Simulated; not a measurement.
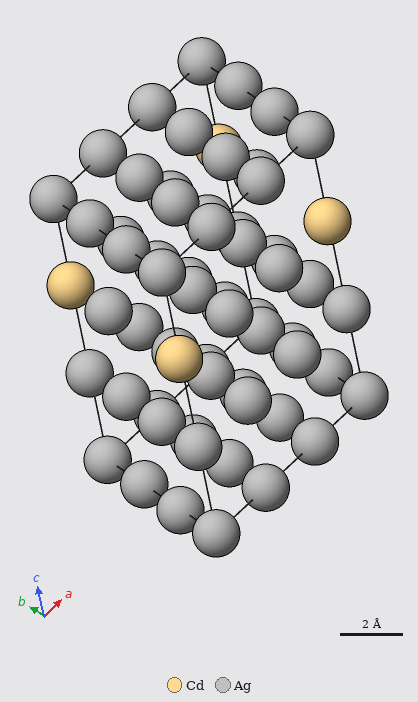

Fig. 1: The input geometry (spheres-only view of the cell of the calculation, seen slightly off an axis).

Run report: CdAg25, nudged elastic band (part 1 of 3)

System: CdAg25 (defect cell, 26 atoms in the cell).
Method: DFT PBE, scalar-relativistic, plane waves, PAW, no spin polarisation.

The structure derives from an entry of the Crystallography Open Database.

## The input
```yaml
crystal:
  lattice:
    - [6.2207678767, 0.0, 6.2207678767]
    - [0.0, -6.2207678767, 6.2207678767]
    - [6.2207678767, -6.2207678767, 0.0]
  atoms:
    - { symbol: Cd, position: [0.0, 0.0098336736, 0.6666666667] }
    - { symbol: Ag, position: [0.3326705651, 0.0027531542, 0.6672433677] }
    - { symbol: Ag, position: [0.0, 0.6598783441, 0.6666666667] }
    - { symbol: Ag, position: [0.3289431023, 0.3330443913, 0.6662845297] }
    - { symbol: Ag, position: [0.6661244728, 7.44922e-05, 0.6657447401] }
    - { symbol: Ag, position: [0.3338755272, 0.6652770385, 0.6675885932] }
    - { symbol: Ag, position: [0.6673294349, 0.3360004203, 0.6660899657] }
    - { symbol: Ag, position: [0.6710568977, 0.6616053567, 0.6670488036] }
    - { symbol: Ag, position: [-0.0009219266, 7.44922e-05, 0.3327911395] }
    - { symbol: Ag, position: [-0.000576701, 0.3360004203, 0.3339961015] }
    - { symbol: Ag, position: [0.3339656441, 0.0013145349, 0.3327010226] }
    - { symbol: Ag, position: [0.0003821369, 0.6616053567, 0.3377235644] }
    - { symbol: Ag, position: [0.3295347655, 0.3332590253, 0.3371319012] }
    - { symbol: Ag, position: [0.6672382704, 0.0002086241, 0.333904937] }
    - { symbol: Ag, position: [0.3326530432, 0.6653558314, 0.3340136235] }
    - { symbol: Ag, position: [0.6662196203, 0.3327386234, 0.332886287] }
    - { symbol: Ag, position: [0.6670295502, 0.6663583914, 0.3336962168] }
    - { symbol: Ag, position: [0.000576701, 0.0027531542, -0.0006627682] }
    - { symbol: Ag, position: [-0.0003821369, 0.3330443913, -0.0043902311] }
    - { symbol: Ag, position: [0.3329704498, 0.0004174918, -0.0003628835] }
    - { symbol: Ag, position: [0.0009219266, 0.6652770385, 0.0005421939] }
    - { symbol: Ag, position: [0.3327617296, 0.3346851648, -0.0005716037] }
    - { symbol: Ag, position: [0.6660343559, 0.0013145349, 0.0006323107] }
    - { symbol: Ag, position: [0.3337803797, 0.665177864, 0.0004470463] }
    - { symbol: Ag, position: [0.6704652345, 0.3332590253, -0.0037985678] }
    - { symbol: Ag, position: [0.6673469568, 0.6653558314, -0.0006802901] }
basis:
  ecutwfc: 420
  xc_grid: 2
kpoints:
  mp_grid: { grid: [3, 3, 3], shift: [0.0, 0.0, 0.0] }
hamiltonian:
  xc: pbe
scf:
  occupations: { method: gaussian, width: 0.1 }
output:
  forces: true
neb:
  images: 5
  f_tol: 0.05
  max_iterations: 70
  order_check: false
  final_atoms:
    - { symbol: Cd, position: [0.0, 0.3234996386, 0.6666666667] }
    - { symbol: Ag, position: [0.3326705709, -0.0026670911, 0.6672433704] }
    - { symbol: Ag, position: [0.0, 0.6734549782, 0.6666666667] }
    - { symbol: Ag, position: [0.333875524, 0.3332588404, 0.6675885894] }
    - { symbol: Ag, position: [0.6710569032, 0.0002889399, 0.667048802] }
    - { symbol: Ag, position: [0.3289430968, 0.6717279784, 0.6662845313] }
    - { symbol: Ag, position: [0.6673294291, 0.3305801836, 0.6660899629] }
    - { symbol: Ag, position: [0.666124476, 0.6680562872, 0.6657447439] }
    - { symbol: Ag, position: [0.0003821353, 0.0002889399, 0.3377235699] }
    - { symbol: Ag, position: [-0.0005767038, 0.3305801836, 0.3339960957] }
    - { symbol: Ag, position: [0.3295347598, 7.43142e-05, 0.3371319068] }
    - { symbol: Ag, position: [-0.0009219227, 0.6680562872, 0.3327911426] }
    - { symbol: Ag, position: [0.3339656461, 0.3320188009, 0.3327010205] }
    - { symbol: Ag, position: [0.6672382729, -0.0013518346, 0.3339049395] }
    - { symbol: Ag, position: [0.3326530441, 0.6679775089, 0.3340136225] }
    - { symbol: Ag, position: [0.6670295482, 0.3329158465, 0.3336962148] }
    - { symbol: Ag, position: [0.6662196207, 0.6681554756, 0.3328862873] }
    - { symbol: Ag, position: [0.0005767038, -0.0026670911, -0.0006627624] }
    - { symbol: Ag, position: [0.0009219227, 0.3332588404, 0.0005421907] }
    - { symbol: Ag, position: [0.3337803793, 0.0005947169, 0.000447046] }
    - { symbol: Ag, position: [-0.0003821353, 0.6717279784, -0.0043902365] }
    - { symbol: Ag, position: [0.3327617271, 0.3331247111, -0.0005716062] }
    - { symbol: Ag, position: [0.6704652402, 7.43142e-05, -0.0037985735] }
    - { symbol: Ag, position: [0.3329704518, 0.6669749429, -0.0003628815] }
    - { symbol: Ag, position: [0.6660343539, 0.3320188009, 0.0006323128] }
    - { symbol: Ag, position: [0.6673469559, 0.6679775089, -0.0006802892] }
```

Machine: 4 threads of AMD EPYC (Zen 3), 32 GiB of memory available, shared host.

Command:
```bash
dft run input.yaml --threads 4 --pin off --max-ram 10240MiB --backend cpu --events-out ev --progress --plain --runs-dir out
```

## Log
```
Warning: neb: disabling space-group detection — the band's intermediate images generally break the endpoint symmetry, so no spatial operation reduces the k-mesh or symmetrises the density, except that a semilocal band can use its path's symmetry ahead of convergence; time reversal is kept, so that k and −k are solved as one point where they differ and the mesh holds both, and exact exchange and, on two spinor components, a DFT+U term hold to it where the run has them: on two components no moment then forms, and a state that bears one, which a typed moment (crystal.atoms[].spin; refused beside efield: under a hybrid functional) reaches, can lie lower, under hf by electronvolts; crystal.symmetry.detect: false (a key that needs symmetry detection or time reversal refuses this as the deck is read) with time_reversal: false beside it drops time reversal too
Engine: dft, x86_64-unknown-linux-gnu
Pseudopotentials: kind: paw
Pseudopotential: Cd, paw, valence charge 20, recommended cutoff 420 eV (normal), Cd.paw
Pseudopotential: Ag, paw, valence charge 19, recommended cutoff 420 eV (normal), Ag.paw
Functional definition: PBE
  parameter kappa = 0.804
  parameter beta = 0.06672455060314922
  exchange = pbe_x(kappa = kappa, mu = beta*pi^2/3)
  correlation = pbe_c(beta = beta)
parallel-image band execution: 2 concurrent image workers
NEB image 0
Crystal: 26 atoms, lattice volume = 481.462 Å³
Basis set: ecut = 420 eV, 9409 PW (Γ), exchange–correlation on 120×120×120 points (8 copies of the dense FFT grid, shifted against one another)
Bands: 297, of which v1, the nominal top of the filled ones, is band 248 counted from 1 (247 counted from 0)
Symmetry: 1 space group operations
k-points: 14 of 27 (time reversal used)
Non-local potential: Cd, projectors of the file, l = 0: 3, l = 1: 2, l = 2: 2, l = 3: 1
Non-local potential: Ag, projectors of the file, l = 0: 3, l = 1: 2, l = 2: 2, l = 3: 1
PAW form: soft (Blöchl's): semilocal exchange-correlation on the pseudo side does not see the compensation charge
PAW one-centre angular grid: Cd, 590 points (default); XC on 64 Gauss nodes
PAW one-centre angular grid: Ag, 590 points (default); XC on 64 Gauss nodes
Initial density: superposition of atomic densities (neutral atoms: chi_scale 0, normalization atom), corrected by the library's trained network
Initial wavefunctions: pseudopotential atomic-orbital guess
Functional: x = pbe(κ = 0.804, μ = 0.2195149727645171), c = pbe(β = 0.06672455060314922)
SCF iter   1: F=—  HF=-198018.146525 eV  |F-HF|=—  |Δ(HF+E_count)|=         —  Δρ=1.40e-3  dr2=3.00e-2  ethr=1.77e-3  ⟨swp⟩=4.5  Hψ=12488  notcnv=0  defer=264
preconditioner: auto → LDOS  [insulator: Δε(μ)=0.245 eV  Ē_g=10.371 eV  σ=0.100 eV  W_gap=0.88  n_scr=168 (ndim 8)  ℏωp=28.7 eV  f_vac=0.018  D(μ)=3.21/eV (n_scr^D=14)  ε∞_Penn≈8.6  β→1.0]
SCF iter   2: F=—  HF=-198018.162046 eV  |F-HF|=—  |Δ(HF+E_count)|=   1.55e-2  Δρ=1.67e-3  dr2=4.01e-2  ethr=6.06e-6  ⟨swp⟩=2.0  Hψ=6801  notcnv=0  defer=425
SCF iter   3: F=—  HF=-198018.154440 eV  |F-HF|=—  |Δ(HF+E_count)|=   7.61e-3  Δρ=6.31e-4  dr2=3.44e-3  ethr=6.06e-6  ⟨swp⟩=2.0  Hψ=5639  notcnv=0  defer=425
SCF iter   4: F=—  HF=-198018.153705 eV  |F-HF|=—  |Δ(HF+E_count)|=   7.35e-4  Δρ=1.11e-4  dr2=1.17e-4  ethr=6.96e-7  ⟨swp⟩=2.0  Hψ=5628  notcnv=0  defer=425
SCF iter   5: F=—  HF=-198018.153662 eV  |F-HF|=—  |Δ(HF+E_count)|=   4.31e-5  Δρ=4.59e-5  dr2=1.11e-5  ethr=2.37e-8  ⟨swp⟩=2.1  Hψ=5848  notcnv=0  defer=425
SCF iter   6: F=—  HF=-198018.152332 eV  |F-HF|=—  |Δ(HF+E_count)|=   1.33e-3  Δρ=1.32e-5  dr2=1.16e-6  ethr=2.24e-9  ⟨swp⟩=2.0  Hψ=5760  notcnv=0  defer=424
SCF iter   7: F=-198018.152332 eV  HF=-198018.152332 eV  |F-HF|=4.77e-8  |Δ(HF+E_count)|=   4.24e-8  Δρ=3.72e-6  dr2=4.82e-8  ethr=2.02e-11  ⟨swp⟩=2.9  Hψ=13302  notcnv=0
SCF 1 converged in 7 iterations: F = -198018.152332 eV  dr2 = 4.82e-8
  greatest PAW one-centre occupation: 1.000 electrons in one spin orbital (limit 2), on the Ag atom at site 22 (counted from 0), in its partial waves of l = 0
NSCF: frozen V_eff on 14 k-points
NEB image 6
SCF iter   1: F=—  HF=-198018.145773 eV  |F-HF|=—  |Δ(HF+E_count)|=         —  Δρ=1.40e-3  dr2=3.00e-2  ethr=1.77e-3  ⟨swp⟩=4.5  Hψ=12353  notcnv=0  defer=261
SCF iter   2: F=—  HF=-198018.162071 eV  |F-HF|=—  |Δ(HF+E_count)|=   1.63e-2  Δρ=1.67e-3  dr2=4.02e-2  ethr=6.07e-6  ⟨swp⟩=2.0  Hψ=6801  notcnv=0  defer=423
SCF iter   3: F=—  HF=-198018.154455 eV  |F-HF|=—  |Δ(HF+E_count)|=   7.62e-3  Δρ=6.30e-4  dr2=3.44e-3  ethr=6.07e-6  ⟨swp⟩=2.0  Hψ=5639  notcnv=0  defer=423
SCF iter   4: F=—  HF=-198018.153707 eV  |F-HF|=—  |Δ(HF+E_count)|=   7.48e-4  Δρ=1.12e-4  dr2=1.17e-4  ethr=6.95e-7  ⟨swp⟩=2.0  Hψ=5628  notcnv=0  defer=423
SCF iter   5: F=—  HF=-198018.153683 eV  |F-HF|=—  |Δ(HF+E_count)|=   2.39e-5  Δρ=4.62e-5  dr2=1.12e-5  ethr=2.37e-8  ⟨swp⟩=2.0  Hψ=5922  notcnv=0  defer=423
SCF iter   6: F=—  HF=-198018.152332 eV  |F-HF|=—  |Δ(HF+E_count)|=   1.35e-3  Δρ=1.32e-5  dr2=1.17e-6  ethr=2.27e-9  ⟨swp⟩=2.0  Hψ=5702  notcnv=0  defer=423
SCF iter   7: F=-198018.152332 eV  HF=-198018.152332 eV  |F-HF|=4.74e-8  |Δ(HF+E_count)|=   4.52e-8  Δρ=3.74e-6  dr2=4.88e-8  ethr=2.02e-11  ⟨swp⟩=2.9  Hψ=13274  notcnv=0
SCF 2 converged in 7 iterations: F = -198018.152332 eV  dr2 = 4.88e-8
[... from here on the iterations of each SCF are left out, up to the last one ...]
NSCF: frozen V_eff on 14 k-points
NEB end point (image 0): max|allowed force component| = 1.012e-2 eV/Å (the criterion of neb.relax_end_points is 1.000e-2)
NEB end point (image 6): max|allowed force component| = 1.012e-2 eV/Å (the criterion of neb.relax_end_points is 1.000e-2)
NEB image 1
preconditioner: auto → LDOS  [insulator: Δε(μ)=0.199 eV  Ē_g=10.369 eV  σ=0.100 eV  W_gap=0.73  n_scr=168 (ndim 8)  ℏωp=28.7 eV  f_vac=0.015  D(μ)=2.77/eV (n_scr^D=14)  ε∞_Penn≈8.6  β→1.0]
SCF 3 converged in 7 iterations: F = -198017.924032 eV  dr2 = 3.70e-8
NEB image 2
preconditioner: auto → LDOS  [insulator: Δε(μ)=0.133 eV  Ē_g=10.372 eV  σ=0.100 eV  W_gap=0.56  n_scr=168 (ndim 8)  ℏωp=28.7 eV  f_vac=0.012  D(μ)=2.55/eV (n_scr^D=8)  ε∞_Penn≈8.6  β→1.0]
SCF 4 converged in 7 iterations: F = -198017.465465 eV  dr2 = 3.94e-8
NEB image 3
preconditioner: auto → LDOS  [metal: Δε(μ)=0.100 eV  Ē_g=10.375 eV  σ=0.100 eV  W_gap=0.45  n_scr=168 (ndim 8)  ℏωp=28.7 eV  f_vac=0.013  D(μ)=2.76/eV (n_scr^D=14)  β→1.0]
SCF 5 converged in 7 iterations: F = -198017.228176 eV  dr2 = 3.98e-8
NEB image 4
SCF 6 converged in 7 iterations: F = -198017.465465 eV  dr2 = 3.93e-8
NEB image 5
SCF 7 converged in 7 iterations: F = -198017.924032 eV  dr2 = 3.70e-8
NEB iter   1: max|band force component| = 1.155e0 eV/Å  barrier→ = 0.9242 eV  barrier← = 0.9242 eV  Δτ_max = 0.1996 Å  (49 SCF iters)
NEB image 1
Initial density: handed on by an earlier stage of this run
Initial wavefunctions: those handed on with the density
preconditioner: auto → LDOS  [insulator: Δε(μ)=0.206 eV  Ē_g=10.368 eV  σ=0.100 eV  W_gap=0.76  n_scr=168 (ndim 8)  ℏωp=28.7 eV  f_vac=0.016  D(μ)=2.96/eV (n_scr^D=14)  ε∞_Penn≈8.6  β→1.0]
SCF 8 converged in 8 iterations: F = -198018.051868 eV  dr2 = 8.92e-9
NEB image 2
preconditioner: auto → LDOS  [insulator: Δε(μ)=0.157 eV  Ē_g=10.360 eV  σ=0.100 eV  W_gap=0.60  n_scr=168 (ndim 8)  ℏωp=28.7 eV  f_vac=0.012  D(μ)=2.25/eV (n_scr^D=8)  ε∞_Penn≈8.7  β→1.0]
SCF 9 converged in 8 iterations: F = -198017.843367 eV  dr2 = 2.67e-8
NEB image 3
preconditioner: auto → LDOS  [insulator: Δε(μ)=0.128 eV  Ē_g=10.358 eV  σ=0.100 eV  W_gap=0.53  n_scr=168 (ndim 8)  ℏωp=28.7 eV  f_vac=0.010  D(μ)=2.30/eV (n_scr^D=8)  ε∞_Penn≈8.7  β→1.0]
preconditioner: auto → Resta (q_TF=auto, 2.741 Å⁻¹)  ε∞=8.7  [insulator: Δε(μ)=0.147 eV  Ē_g=10.358 eV  σ=0.100 eV  W_gap=0.57  n_scr=168 (ndim 8)  ℏωp=28.7 eV  f_vac=0.010  D(μ)=2.13/eV (n_scr^D=8)  ε∞_Penn≈8.7  β→0.5]
SCF 10 converged in 9 iterations: F = -198017.738884 eV  dr2 = 1.36e-8
NEB image 4
SCF 11 converged in 8 iterations: F = -198017.843367 eV  dr2 = 2.67e-8
NEB image 5
SCF 12 converged in 8 iterations: F = -198018.051868 eV  dr2 = 8.95e-9
NEB iter   2: max|band force component| = 1.075e-1 eV/Å  barrier→ = 0.4134 eV  barrier← = 0.4134 eV  CI = image 3  Δτ_max = 0.0226 Å  (41 SCF iters)
NEB image 1
preconditioner: auto → LDOS  [insulator: Δε(μ)=0.215 eV  Ē_g=10.367 eV  σ=0.100 eV  W_gap=0.76  n_scr=168 (ndim 8)  ℏωp=28.7 eV  f_vac=0.015  D(μ)=2.87/eV (n_scr^D=14)  ε∞_Penn≈8.6  β→1.0]
SCF 13 converged in 6 iterations: F = -198018.059583 eV  dr2 = 4.90e-8
NEB image 2
preconditioner: auto → LDOS  [insulator: Δε(μ)=0.180 eV  Ē_g=10.357 eV  σ=0.100 eV  W_gap=0.63  n_scr=168 (ndim 8)  ℏωp=28.7 eV  f_vac=0.011  D(μ)=2.15/eV (n_scr^D=8)  ε∞_Penn≈8.7  β→1.0]
SCF 14 converged in 6 iterations: F = -198017.858666 eV  dr2 = 7.60e-8
NEB image 3
preconditioner: auto → Resta (q_TF=auto, 2.741 Å⁻¹)  ε∞=8.7  [insulator: Δε(μ)=0.158 eV  Ē_g=10.354 eV  σ=0.100 eV  W_gap=0.59  n_scr=168 (ndim 8)  ℏωp=28.7 eV  f_vac=0.009  D(μ)=2.07/eV (n_scr^D=8)  ε∞_Penn≈8.7]
SCF 15 converged in 7 iterations: F = -198017.757159 eV  dr2 = 2.28e-8
NEB image 4
SCF 16 converged in 6 iterations: F = -198017.858665 eV  dr2 = 7.58e-8
NEB image 5
iter 1 solved again at ethr=2.69e-7 eV; its pass at ethr=3.10e-3 eV (dr2=1.33e-3 eV) is discarded
SCF iter   1: F=—  HF=-198018.061330 eV  |F-HF|=—  |Δ(HF+E_count)|=         —  Δρ=6.15e-4  dr2=1.45e-3  ethr=2.69e-7  ⟨swp⟩=2.9  Hψ=15522  notcnv=0
SCF iter   2: F=—  HF=-198018.061346 eV  |F-HF|=—  |Δ(HF+E_count)|=   1.54e-5  Δρ=4.86e-4  dr2=1.30e-3  ethr=2.69e-7  ⟨swp⟩=2.0  Hψ=7262  notcnv=0
SCF iter   3: F=—  HF=-198018.060952 eV  |F-HF|=—  |Δ(HF+E_count)|=   3.94e-4  Δρ=1.16e-4  dr2=7.73e-5  ethr=2.63e-7  ⟨swp⟩=2.0  Hψ=6169  notcnv=0
SCF iter   4: F=—  HF=-198018.059587 eV  |F-HF|=—  |Δ(HF+E_count)|=   1.37e-3  Δρ=5.41e-5  dr2=1.54e-5  ethr=1.56e-8  ⟨swp⟩=2.0  Hψ=7136  notcnv=0
SCF iter   5: F=—  HF=-198018.059583 eV  |F-HF|=—  |Δ(HF+E_count)|=   3.08e-6  Δρ=1.17e-5  dr2=1.20e-6  ethr=3.12e-9  ⟨swp⟩=2.4  Hψ=6060  notcnv=0
SCF iter   6: F=-198018.059583 eV  HF=-198018.059583 eV  |F-HF|=2.24e-8  |Δ(HF+E_count)|=   2.08e-7  Δρ=3.45e-6  dr2=4.89e-8  ethr=2.02e-11  ⟨swp⟩=2.1  Hψ=13851  notcnv=0
SCF 17 converged in 6 iterations: F = -198018.059583 eV  dr2 = 4.89e-8
NEB image 1
NSCF: frozen V_eff on 14 k-points
NEB image 2
NSCF: frozen V_eff on 14 k-points
NEB image 4
NSCF: frozen V_eff on 14 k-points
NEB image 5
NSCF: frozen V_eff on 14 k-points
NEB image 3
NSCF: frozen V_eff on 14 k-points
the band table was solved once a step of the walk had ended and its energy, with any forces and stress, was formed, with the checks that follow a solve (11648 applications of the Hamiltonian). They found nothing against the state; the energy, forces and stress were not computed again (output.eigenvalues in the input reference)
NEB iter   3: max|band force component| = 2.099e-2 eV/Å  barrier→ = 0.3952 eV  barrier← = 0.3952 eV  CI = image 3  Δτ_max = 0.0000 Å  (31 SCF iters)
```

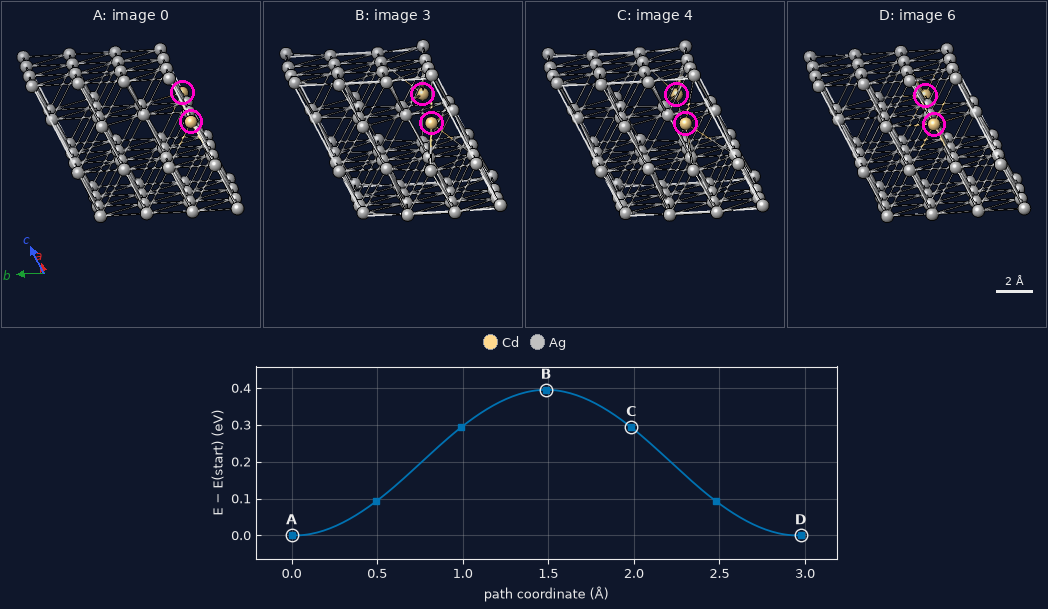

Fig. 2: Images of the last band (counted from 0; ball-and-stick, reduced simulation cell, seen at an oblique angle), with the moving atom and its periodic copies ringed, above the energy along the path; the line is a cubic interpolation that uses the forces. The highest image is number 3, 0.395 eV above the start and 0.395 eV above the end (the climbing image); start and end have the same energy. The path is 2.98 Å long, and Cd1 moves most (2.76 Å). The band converged in 3 iterations.

```
SCF converged after 7 iterations
Free energy (F): -198017.757159 eV
Harris-Foulkes:  -198017.757159 eV  (|F-HF|=5.76e-9)
Internal energy: -198017.746834 eV  (E = F + TS)
E sigma→0 (E₀):  -198017.751996 eV
Entropy (-TS):   -0.010325 eV (-0.397 meV/atom)
Fermi energy:    15.961033 eV
--- Per-component energies (eV) ---
  E_band       = -6957.349076
  E_kinetic    = 13678.226399
  E_local      = -61921.334991  (includes V_loc(G=0)·N_el)
  E_nonlocal   = 2033.018270
  E_hartree    = 28084.126124
  E_xc         = -4793.570879
  E_vxc        = -6087.251908  (∫ρ·V_xc dr)
  E_paw        = -101633.301072  (= ΣΔE_a)
  E_vpaw       = -10828.289103  (= ΣTr[D̂ρ^β])
  E_aug_tail   = 0.007993  (compensation charges beyond the density's cutoff)
  E_ewald      = -73464.918677
  E_smearing   = -0.010325  (= −TS)
  E_closure    = 0.000000  (closes the sum)
  Σ components = -198017.757159   (vs F -198017.757159, Δ=0.00e0)
```
